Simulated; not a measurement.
## Single-point calculation of C3H8SSi

C3H8SSi, computed with RKS CAM-B3LYP-d3bj/def2-SVPD.

Some settings of this run were made unusual or wrong on purpose. The geometry comes from this level: PBE0-D4/def2-TZVP.

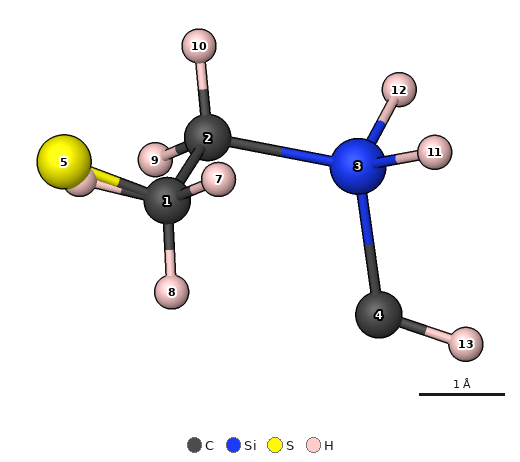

Fig. 1: The structure as given in the input (ball-and-stick view, seen at a tilt; atoms are numbered from 1 in the order of the input).

## Input file
```yaml
crystal:
  periodic: [false, false, false]
  atoms:
    - {symbol: C, position_ang: [-0.938592, 0.080032, 1.455569]}
    - {symbol: C, position_ang: [0.463555, 0.351993, 0.917290]}
    - {symbol: Si, position_ang: [0.865163, -0.571176, -0.654045]}
    - {symbol: C, position_ang: [-0.104665, 0.085297, -2.133201]}
    - {symbol: S, position_ang: [-1.067365, 0.623733, 2.686350]}
    - {symbol: H, position_ang: [-1.117365, 0.623733, 2.386350]}
    - {symbol: H, position_ang: [-1.089719, -0.982921, 1.660617]}
    - {symbol: H, position_ang: [-1.702638, 0.392981, 0.741071]}
    - {symbol: H, position_ang: [0.596093, 1.420601, 0.718670]}
    - {symbol: H, position_ang: [1.221550, 0.080260, 1.660307]}
    - {symbol: H, position_ang: [0.550154, -2.024162, -0.532857]}
    - {symbol: H, position_ang: [2.305656, -0.450177, -1.021211]}
    - {symbol: H, position_ang: [-0.057999, -0.486427, -3.066120]}
basis:
  gaussian: {orbitals: def2-SVPD}
hamiltonian: {xc: {name: CAM-B3LYP}, dispersion: d3bj}
```

Hardware: 4 threads of Arm Neoverse V1, 23 GiB of memory available, shared host.

Launch command:
```bash
dft run in.yaml --threads 4 --pin off --events-out ev --progress --plain --max-ram 10444MiB
```

## The program's output
```
Functional definition: CAM-B3LYP
  name "CAM-B3LYP"
  cite "Yanai, Tew & Handy, Chem. Phys. Lett. 393, 51 (2004) doi:10.1016/j.cplett.2004.06.011"
  cite "Iikura, Tsuneda, Yanai & Hirao, J. Chem. Phys. 115, 3540 (2001) doi:10.1063/1.1383587"
  cite "Becke, Phys. Rev. A 38, 3098 (1988) doi:10.1103/PhysRevA.38.3098"
  cite "Lee, Yang & Parr, Phys. Rev. B 37, 785 (1988) doi:10.1103/PhysRevB.37.785"
  cite "Vosko, Wilk & Nusair, Can. J. Phys. 58, 1200 (1980) doi:10.1139/p80-159"
  parameter alpha = 0.19
  parameter beta = 0.46
  parameter omega = 0.33/bohr
  parameter ac = 0.81
  # Exact exchange under (alpha + beta erf(omega r))/r, Becke's under what is left of 1/r.
  exchange = (1 - alpha - beta)*b88_x + beta*b88_x_sr(omega) + alpha*exact_x + beta*exact_x_lr(omega)
  correlation = (1 - ac)*vwn5_c + ac*lyp_c
1531 factors; their error is unknown
638 factors; integrals over basis functions are off by at most 1.3e-5 eV
mean field evaluation 1: about -21733.2745 eV, gradient 5.2e1 eV
mean field evaluation 2: about -21733.3290 eV, gradient 5.1e1 eV
mean field evaluation 4: about -21739.5683 eV, gradient 1.6e0 eV
mean field evaluation 8: about -21739.5877 eV, gradient 1.2e-1 eV
mean field evaluation 16: about -21739.6706 eV, gradient 1.0e-3 eV
mean field -21739.67055463 eV, -798.9181572047 hartree, gradient 2.2e-5 eV, S^2 0.000000; 0 other end points of the search recorded, 0 dependent functions left out
reference -21739.67071096 eV, -798.9181629496 hartree; 28, 28 occupied and 147, 147 virtual orbitals, 1531 factors
Total energy: -21739.94534845 eV, -798.9282556912 hartree
```

## Outcome

| quantity | value |
| --- | --- |
| outcome | converged |
| total energy | −21739.9453 eV |
| mean-field energy | −21739.6707 eV |
| dispersion energy | −0.2746 eV |
| SCF solution under orbital rotations | stable |
| wall time | 3.3 s (CPU time 12 s) |
| peak memory | 0.61 GiB |

## What went wrong

This input holds a deliberate fault: two atoms are placed far too close. The run converged all the same; its numbers are those of the faulty input and shouldn't be used.
